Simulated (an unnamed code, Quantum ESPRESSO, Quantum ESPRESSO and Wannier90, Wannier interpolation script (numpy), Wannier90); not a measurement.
**InSb: intrinsic spin Hall effect**

Aim: the intrinsic spin Hall conductivity of InSb and its change with filling.

Method: PBE, plane waves, spinors with spin–orbit coupling; Wannier interpolation, in Quantum ESPRESSO and Wannier90.

## (1) Starting point

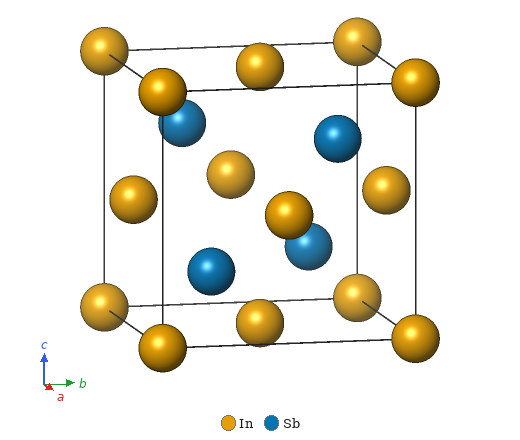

The cell as given, slightly off an axis (indium orange, antimony blue). This picture shows the conventional cell, with its axes. Some periodic images of atoms are drawn too.

The cell is taken from the Crystallography Open Database. 

## (2) The state with spin–orbit coupling

A spin Hall current needs spin–orbit coupling here, so the states are spinors from the start. The run fixes the density and the energy scale for the windows of the Wannier step.

scf.in

```
&control
  calculation = 'scf', prefix = 'w', outdir = './tmp', pseudo_dir = './pseudo'
/
&system
  ibrav = 0, nat = 2, ntyp = 2
  ecutwfc = 68
  occupations = 'smearing', smearing = 'fd', degauss = 0.003675
  nbnd = 39
  noncolin = .true., lspinorb = .true.
/
&electrons
  conv_thr = 1e-09, mixing_beta = 0.4, mixing_mode = 'plain', electron_maxstep = 100
/
CELL_PARAMETERS angstrom
 0.00000000 3.23910000 3.23910000
 3.23910000 0.00000000 3.23910000
 3.23910000 3.23910000 0.00000000
ATOMIC_SPECIES
 In 1.0 In.upf
 Sb 1.0 Sb.upf
ATOMIC_POSITIONS crystal
 In 0.00000000 0.00000000 0.00000000
 Sb 0.25000000 0.25000000 0.25000000
K_POINTS automatic
 6 6 6 0 0 0
```

Started as:

```console
$ OMP_NUM_THREADS=1 mpirun -n 2 pw.x -nk 2 -in scf.in > scf.out
```

The log of the run:

```text
[excerpt: banner, timings and solver notes left out]
Program PWSCF v.7.5 starts
     bravais-lattice index     =            0
     lattice parameter (alat)  =       8.6564  a.u.
     unit-cell volume          =     458.6693 (a.u.)^3
     number of atoms/cell      =            2
     number of atomic types    =            2
     number of electrons       =        28.00
     number of Kohn-Sham states=           39
     kinetic-energy cutoff     =      68.0000  Ry
     charge density cutoff     =     272.0000  Ry
     scf convergence threshold =      1.0E-09
     mixing beta               =       0.4000
     number of iterations used =            8  plain     mixing
     Exchange-correlation= PBE
                           (   1   4   3   4   0   0   0)
     Non magnetic calculation with spin-orbit
     celldm(1)=   8.656418  celldm(2)=   0.000000  celldm(3)=   0.000000
     celldm(4)=   0.000000  celldm(5)=   0.000000  celldm(6)=   0.000000
     crystal axes: (cart. coord. in units of alat)
               a(1) = (   0.000000   0.707107   0.707107 )
               a(2) = (   0.707107   0.000000   0.707107 )
               a(3) = (   0.707107   0.707107   0.000000 )
     reciprocal axes: (cart. coord. in units 2 pi/alat)
               b(1) = ( -0.707107  0.707107  0.707107 )
               b(2) = (  0.707107 -0.707107  0.707107 )
               b(3) = (  0.707107  0.707107 -0.707107 )
     PseudoPot. # 1 for In read from file:
     ./pseudo/In.upf
     Pseudo is Norm-conserving + core correction, Zval = 13.0
     Generated using ONCVPSP code by D. R. Hamann
     PseudoPot. # 2 for Sb read from file:
     ./pseudo/Sb.upf
     Pseudo is Norm-conserving + core correction, Zval = 15.0
     Generated using ONCVPSP code by D. R. Hamann
     atomic species   valence    mass     pseudopotential
     In               13.00     1.00000     In( 1.00)
     Sb               15.00     1.00000     Sb( 1.00)
     24 Sym. Ops. (no inversion) found
   Cartesian axes
     site n.     atom                  positions (alat units)
         1        In     tau(   1) = (   0.0000000   0.0000000   0.0000000  )
         2        Sb     tau(   2) = (   0.3535534   0.3535534   0.3535534  )
     number of k points=    16  Fermi-Dirac smearing, width (Ry)=  0.0037
                       cart. coord. in units 2pi/alat
        k(    1) = (   0.0000000   0.0000000   0.0000000), wk =   0.0046296
        k(    2) = (   0.1178511   0.1178511  -0.1178511), wk =   0.0370370
[... cut ...]
   -20.3728 -20.3728  -7.4269  -7.4269  -7.3861  -7.3861  -6.6080  -6.6080
    -6.5316  -6.5316  -6.5218  -6.5218  -1.0288  -1.0288   1.7986   1.7986
     5.3485   5.3485   5.5243   5.5243   9.0503   9.0503   9.0646   9.0646
    15.7682  15.7682  15.8962  15.8962  16.6388  16.6389  18.3125
          k =-0.2357-0.4714 0.7071 (  4351 PWs)   bands (ev):
   -21.6168 -21.6166 -21.6164 -21.6161 -20.3832 -20.3832 -20.3739 -20.3737
   -20.3730 -20.3728  -7.4328  -7.4128  -7.3925  -7.3850  -6.6238  -6.5755
    -6.5475  -6.5401  -6.5230  -6.5204  -1.5832  -1.5829   2.5880   2.6751
     4.9769   5.1347   5.9518   6.0391  10.2176  10.4999  10.6935  10.8400
    11.8915  11.9713  13.9808  14.0533  15.3478  15.3727  16.5849
          k =-0.1179-0.3536 0.5893 (  4332 PWs)   bands (ev):
   -21.6164 -21.6162 -21.6162 -21.6156 -20.3829 -20.3828 -20.3736 -20.3733
   -20.3727 -20.3725  -7.4394  -7.4128  -7.3903  -7.3805  -6.6334  -6.5624
    -6.5559  -6.5406  -6.5210  -6.5173  -1.1945  -1.1876   2.0126   2.1200
     4.6278   4.7866   5.6424   5.7080  10.3753  10.5563  11.2748  11.3530
    12.5697  12.7807  13.5402  13.7293  14.7562  14.8954  17.4191
          k =-0.7071 0.2357 0.0000 (  4316 PWs)   bands (ev):
   -21.6160 -21.6159 -21.6159 -21.6154 -20.3827 -20.3827 -20.3732 -20.3727
   -20.3725 -20.3723  -7.4411  -7.4146  -7.3878  -7.3800  -6.6350  -6.5738
    -6.5406  -6.5375  -6.5241  -6.5166  -1.0065  -0.9960   1.8309   1.9303
     4.8089   5.0664   5.0715   5.1440  10.2666  10.4272  10.4960  10.5111
    13.3613  13.4858  13.5971  13.7366  16.5367  16.9242  17.5841
     the Fermi energy is     7.9521 ev
!    total energy              =    -314.70145813 Ry
     estimated scf accuracy    <          2.7E-10 Ry
     smearing contrib. (-TS)   =      -0.00005199 Ry
     internal energy E=F+TS    =    -314.70140615 Ry
     The total energy is F=E-TS. E is the sum of the following terms:
     one-electron contribution =    -144.55011179 Ry
     hartree contribution      =      88.48074816 Ry
     xc contribution           =     -85.52417053 Ry
     ewald contribution        =    -173.10787199 Ry
     convergence has been achieved in   9 iterations
     XML data file, charge density, pseudopotentials, collected wavefunctions
     Called by init_run:
     Called by electrons:
     Called by c_bands:
     Called by *egterg:
     Called by h_psi:
                                        0.00s GPU  (     418 calls)
     General routines
     Parallel routines
=------------------------------------------------------------------------------=
   JOB DONE.
=------------------------------------------------------------------------------=
=------------------------------------------------------------------------------=
   JOB DONE.
=------------------------------------------------------------------------------=
```

Wall time 43 s (2 MPI ranks of Arm Neoverse V2, shared host); 85 s of CPU time.

This step gave:

- Fermi energy: 7.952 eV

The run, held to time reversal, converged; its Fermi energy lies at 7.95 eV on this program's zero.

## (3) States along a path

A path that lies mostly off the mesh serves as the test of the interpolation.

bands.in

```
&control
  calculation = 'bands', prefix = 'w', outdir = './tmp', pseudo_dir = './pseudo', verbosity = 'low'
/
&system
  ibrav = 0, nat = 2, ntyp = 2
  ecutwfc = 68
  occupations = 'smearing', smearing = 'fd', degauss = 0.003675
  nbnd = 39
  noncolin = .true., lspinorb = .true.
/
&electrons
  conv_thr = 1e-09, mixing_beta = 0.4, mixing_mode = 'plain', electron_maxstep = 100, diago_full_acc = .true.
/
CELL_PARAMETERS angstrom
 0.00000000 3.23910000 3.23910000
 3.23910000 0.00000000 3.23910000
 3.23910000 3.23910000 0.00000000
ATOMIC_SPECIES
 In 1.0 In.upf
 Sb 1.0 Sb.upf
ATOMIC_POSITIONS crystal
 In 0.00000000 0.00000000 0.00000000
 Sb 0.25000000 0.25000000 0.25000000
K_POINTS crystal_b
6
 0.00000000 0.00000000 0.00000000 10
 -0.50000000 -0.50000000 0.00000000 10
 -0.37500000 -0.37500000 0.25000000 10
 -0.37500000 0.00000000 0.37500000 10
 0.00000000 0.00000000 0.00000000 10
 -0.00000000 -0.00000000 0.50000000 10
```

Started as:

```console
$ OMP_NUM_THREADS=1 mpirun -n 2 pw.x -nk 2 -in bands.in > bands.out
```

The log of the run:

```text
[excerpt: banner, timings and solver notes left out]
[banner, memory and clock lines left out]
     bravais-lattice index     =            0
     lattice parameter (alat)  =       8.6564  a.u.
     unit-cell volume          =     458.6693 (a.u.)^3
     number of atoms/cell      =            2
     number of atomic types    =            2
     number of electrons       =        28.00
     number of Kohn-Sham states=           39
     kinetic-energy cutoff     =      68.0000  Ry
     charge density cutoff     =     272.0000  Ry
     Exchange-correlation= PBE
[...]
11.6300  11.6312  13.8678  13.8678  15.6402  15.6402  16.6542
          k = 0.3536 0.3536-0.3536 (  4338 PWs)   bands (ev):
   -21.6167 -21.6167 -21.6163 -21.6163 -20.3833 -20.3833 -20.3743 -20.3743
   -20.3725 -20.3725  -7.4115  -7.4115  -7.4013  -7.4013  -6.5923  -6.5923
    -6.5563  -6.5563  -6.5173  -6.5173  -1.6360  -1.6360   2.0906   2.0906
     6.4599   6.4599   6.9276   6.9276   8.2536   8.2536  11.4356  11.4356
    11.6239  11.6239  13.8542  13.8542  15.9956  15.9956  16.9455
     XML data file, pseudopotentials, collected wavefunctions
                                        0.00s GPU  (    2281 calls)
                                        0.00s GPU  (    2281 calls)
```

Elapsed: 2.4 min, on 2 MPI ranks.

## (4) States on the Wannier mesh

This interface needs every point of a uniform mesh, without symmetry, and many empty states for the outer window.

nscf.in

```
&control
  calculation = 'nscf', prefix = 'w', outdir = './tmp', pseudo_dir = './pseudo', verbosity = 'low'
/
&system
  ibrav = 0, nat = 2, ntyp = 2
  ecutwfc = 68
  occupations = 'smearing', smearing = 'fd', degauss = 0.003675
  nbnd = 46
  noncolin = .true., lspinorb = .true.
  nosym = .true., noinv = .true.
/
&electrons
  conv_thr = 1e-09, mixing_beta = 0.4, mixing_mode = 'plain', electron_maxstep = 100, diago_full_acc = .true.
/
CELL_PARAMETERS angstrom
 0.00000000 3.23910000 3.23910000
 3.23910000 0.00000000 3.23910000
 3.23910000 3.23910000 0.00000000
ATOMIC_SPECIES
 In 1.0 In.upf
 Sb 1.0 Sb.upf
ATOMIC_POSITIONS crystal
 In 0.00000000 0.00000000 0.00000000
 Sb 0.25000000 0.25000000 0.25000000
K_POINTS crystal
64
 0.0000000000 0.0000000000 0.0000000000 0.01562500
 0.0000000000 0.0000000000 0.2500000000 0.01562500
 0.0000000000 0.0000000000 0.5000000000 0.01562500
 ... (the rest of the uniform mesh)
```

Started as:

```console
$ OMP_NUM_THREADS=1 mpirun -n 2 pw.x -nk 2 -in nscf.in > nscf.out
```

The log of the run:

```text
[excerpt: banner, timings and solver notes left out]
[banner, memory and clock lines left out]
     bravais-lattice index     =            0
     lattice parameter (alat)  =       8.6564  a.u.
     unit-cell volume          =     458.6693 (a.u.)^3
     number of atoms/cell      =            2
     number of atomic types    =            2
     number of electrons       =        28.00
     number of Kohn-Sham states=           46
     kinetic-energy cutoff     =      68.0000  Ry
     charge density cutoff     =     272.0000  Ry
[...]
-20.3736 -20.3731  -7.4079  -7.4079  -7.4068  -7.3993  -6.5928  -6.5928
    -6.5462  -6.5462  -6.5306  -6.5221  -2.4629  -2.4629   4.0852   4.0852
     6.8637   6.8637   7.3370   7.3442   8.5811   8.5811  11.2806  11.2806
    11.5505  11.5554  12.4779  12.4779  14.6520  14.6520  15.0676  15.0676
    15.0992  15.1066  17.0487  17.0487  19.9266  19.9266
     the Fermi energy is     7.9514 ev
     (compare with:     7.9521 eV, computed in scf)
     XML data file, pseudopotentials, collected wavefunctions
                                        0.00s GPU  (    1842 calls)
                                        0.00s GPU  (    1842 calls)
```

Run time: 3.6 min. Hardware: 2 MPI ranks; 7.1 min of CPU time.

## (5) Overlaps, projections and spin matrices

Overlaps between neighbouring points give spreads and the position operator; the spin matrices serve the spin current.

pw2wan.in

```
&inputpp
  outdir = './tmp', prefix = 'w', seedname = 'w'
  write_mmn = .true., write_amn = .true., write_spn = .true., spn_formatted = .true.
/
```

Started as:

```console
$ OMP_NUM_THREADS=1 mpirun -n 2 pw2wannier90.x -in pw2wan.in > pw2wannier90.out
```

The log of the run:

```text
[excerpt: banner, timings and solver notes left out]
[banner, memory and clock lines left out]
     Reading nscf_save data
     ./tmp/w.save/
     IMPORTANT: XC functional enforced from input :
     Exchange-correlation= PBE
                           (   1   4   3   4   0   0   0)
     Any further DFT definition will be discarded
     Please, verify this is what you really want
     Reading collected, re-writing distributed wavefunctions
      Spin CASE ( non-collinear )
  Wannier mode is: standalone
  -----------------
  *** Reading nnkp
  -----------------
[...]
0.000000    0.000000    0.000000  1  1  1    1.000000
[... cut ...]
  *** Compute  A projections
  Number of local k points =       64
  AMN calculated
  ---------------
  *** Compute  M
  ---------------
  Number of local k points =       64
  MMN calculated
  ------------------
  *** Compute  Spin
  ------------------
  Number of local k points =       64
  SPIN calculated
  *** Orbital terms are not computed
  *** SHC terms are not computed
  ----------------
  *** Write bands
  ----------------
  *** Plot info is not printed
  *** Parity info is not printed
  ------------
  *** Stop pp
  ------------
     Internal routines:
     Internal routines:
```

Wall time 29 s (2 MPI ranks); 58 s of CPU time.

## (6) Subspace and localisation

Wannier90 first disentangles the subspace, then fixes the gauge.

w.win

```
num_wann = 16
num_bands = 26
exclude_bands = 1-20
dis_win_max = 16.59
dis_froz_max = 10.72
dis_num_iter = 200
dis_conv_tol = 1e-7
dis_mix_ratio = 0.8
num_iter = 200
conv_tol = 1e-6
conv_window = 4
num_print_cycles = 50
guiding_centres = true
spinors = true
spn_formatted = true
write_u_matrices = true
begin projections
f=0.000000,0.000000,0.000000:s;p
f=0.250000,0.250000,0.250000:s;p
end projections
begin unit_cell_cart
ang
 0.00000000 3.23910000 3.23910000
 3.23910000 0.00000000 3.23910000
 3.23910000 3.23910000 0.00000000
end unit_cell_cart
begin atoms_frac
In 0.00000000 0.00000000 0.00000000
Sb 0.25000000 0.25000000 0.25000000
end atoms_frac
mp_grid = 4 4 4
begin kpoints
 0.0000000000 0.0000000000 0.0000000000
 0.0000000000 0.0000000000 0.2500000000
 0.0000000000 0.0000000000 0.5000000000
 ... (the rest of the uniform mesh)
end kpoints
```

Started as:

```console
$ OMP_NUM_THREADS=1 mpirun -n 2 wannier90.x w > wannier90.out
```

The log of the run:

```text
[excerpt: banners, tables of k-points and intermediate centres left out]
                                    SYSTEM
                                    ------
                              Lattice Vectors (Ang)
                    a_1     0.000000   3.239100   3.239100
                    a_2     3.239100   0.000000   3.239100
                    a_3     3.239100   3.239100   0.000000
                   Unit Cell Volume:      67.96778  (Ang^3)
                        Reciprocal-Space Vectors (Ang^-1)
                    b_1    -0.969897   0.969897   0.969897
                    b_2     0.969897  -0.969897   0.969897
                    b_3     0.969897   0.969897  -0.969897
 *----------------------------------------------------------------------------*
 |   Site       Fractional Coordinate          Cartesian Coordinate (Ang)     |
 +----------------------------------------------------------------------------+
 | in   1   0.00000   0.00000   0.00000   |    0.00000   0.00000   0.00000    |
 | sb   1   0.25000   0.25000   0.25000   |    1.61955   1.61955   1.61955    |
 *----------------------------------------------------------------------------*
                                ------------
                                K-POINT GRID
                                ------------
             Grid size =  4 x  4 x  4      Total points =   64
 *---------------------------------- MAIN ------------------------------------*
 |  Number of Wannier Functions               :                16             |
 |  Number of Objective Wannier Functions     :                16             |
 |  Number of input Bloch states              :                26             |
[... cut ...]
 |  Iter     Omega_I(i-1)      Omega_I(i)      Delta (frac.)    Time   |<-- DIS
 +---------------------------------------------------------------------+<-- DIS
[... further iterations ...]
             <<<      Delta < 1.000E-07  over  3 iterations     >>>
             <<< Disentanglement convergence criteria satisfied >>>
        Final Omega_I    33.54141405 (Ang^2)
 +----------------------------------------------------------------------------+
 Writing checkpoint file w.chk... done
 *------------------------------- WANNIERISE ---------------------------------*
[... further iterations ...]
 +--------------------------------------------------------------------+<-- CONV
 Initial State
      0     0.520E+02     0.0000000000       52.0284626346  <-- CONV
      1    -0.678E+00     0.9180571081       51.3506570130  <-- CONV
             <<<     Delta < 1.000E-06  over  4 iterations     >>>
             <<< Wannierisation convergence criteria satisfied >>>
 Final State
  WF centre and spread    1  (  0.000000,  0.000000,  0.000000 )     2.14643056
  WF centre and spread    2  (  0.000000,  0.000000, -0.000000 )     2.14643055
  WF centre and spread    3  ( -0.000000, -0.000000, -0.000000 )     4.10476139
  WF centre and spread    4  (  0.000000, -0.000000,  0.000000 )     4.10476139
  WF centre and spread    5  ( -0.000000, -0.000000,  0.000000 )     4.10554424
  WF centre and spread    6  ( -0.000000,  0.000000,  0.000000 )     4.10554424
  WF centre and spread    7  (  0.000000, -0.000000, -0.000000 )     4.10554424
  WF centre and spread    8  ( -0.000000, -0.000000,  0.000000 )     4.10554424
  WF centre and spread    9  (  1.619550,  1.619550,  1.619550 )     1.72001858
  WF centre and spread   10  (  1.619550,  1.619550,  1.619550 )     1.72001858
  WF centre and spread   11  (  1.619550,  1.619550,  1.619550 )     3.12116843
  WF centre and spread   12  (  1.619550,  1.619550,  1.619550 )     3.12116842
  WF centre and spread   13  (  1.619550,  1.619550,  1.619550 )     3.12004483
  WF centre and spread   14  (  1.619550,  1.619550,  1.619550 )     3.12004483
  WF centre and spread   15  (  1.619550,  1.619550,  1.619550 )     3.12004483
  WF centre and spread   16  (  1.619550,  1.619550,  1.619550 )     3.12004483
  Sum of centres and spreads ( 12.956400, 12.956400, 12.956400 )    51.08711417
         Spreads (Ang^2)       Omega I      =    33.541414047
        ================       Omega D      =     0.317224342
                               Omega OD     =    17.228475785
    Final Spread (Ang^2)       Omega Total  =    51.087114173
 Writing checkpoint file w.chk... done
 *---------------------------------------------------------------------------*
 |                               PLOTTING                                    |
 *---------------------------------------------------------------------------*
 All done: wannier90 exiting
```

Read from the output:

```yaml
gauge_invariant_spread: 33.54 Å²
diagonal_spread: 0.3172 Å²
off_diagonal_spread: 17.23 Å²
total_spread: 51.09 Å²
```

[end of part 1 of 2]

[Logs and program files are shortened in this print: banners, set-up blocks, solver, clock and traceback lines can be left out without a mark of their own.]

[Logs are printed without paths, hosts, clocks, repeated set-up lines and the standing remarks that a program may print on its own settings, such as how far it seeks lower states.]

[Hosts, paths, dates, database ids (printed as entryN), source tags and the programs' standing remarks are cut or masked in the printed files.]

[Where a cell is said to come from a database of computed structures, the database is the Materials Project.]

[Lattice constants of own cells that a recipe calls measured were typed without a cited source.]
